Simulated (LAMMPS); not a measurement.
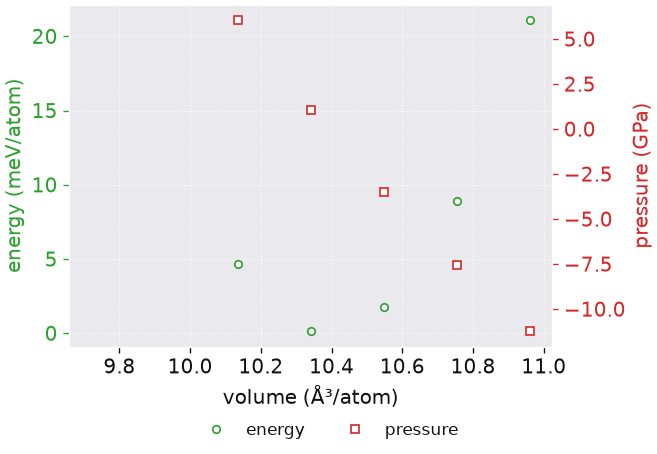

The figure shows the energy and pressure against volume for SiC, space group P6_3mc (No. 186).

Cell as given: a = 3.076 Å, b = 3.076 Å, c = 5.048 Å, α = 90.00°, β = 90.00°, γ = 120.00°; 4 atoms.

How it was computed, with LAMMPS 22 Jul 2025 update 4: interatomic potential or force field; energies at scaled volumes of the given cell, shape and fractions fixed unless a setting frees them, counted from the fit's minimum, third-order Birch-Murnaghan fit.

method Gao-Weber; potentials SiC.gw.

The points at volume 9.72 Å³/atom and 9.93 Å³/atom are left out of the plot. What values does the calculation give there?

```tsv
volume (Å³/atom)	energy (meV/atom)	pressure (GPa)
9.72	34.82	17.72
9.93	15.97	11.58
```

Note: shape and atomic fractions are frozen while scaling, which makes layered, chain and framework solids too stiff.

The LAMMPS run behind this took 0.09 s (wall time) on one thread of Arm Neoverse V2. Launch command: `lmp -in in.lammps -log none -nocite`. The host was shared with other jobs.
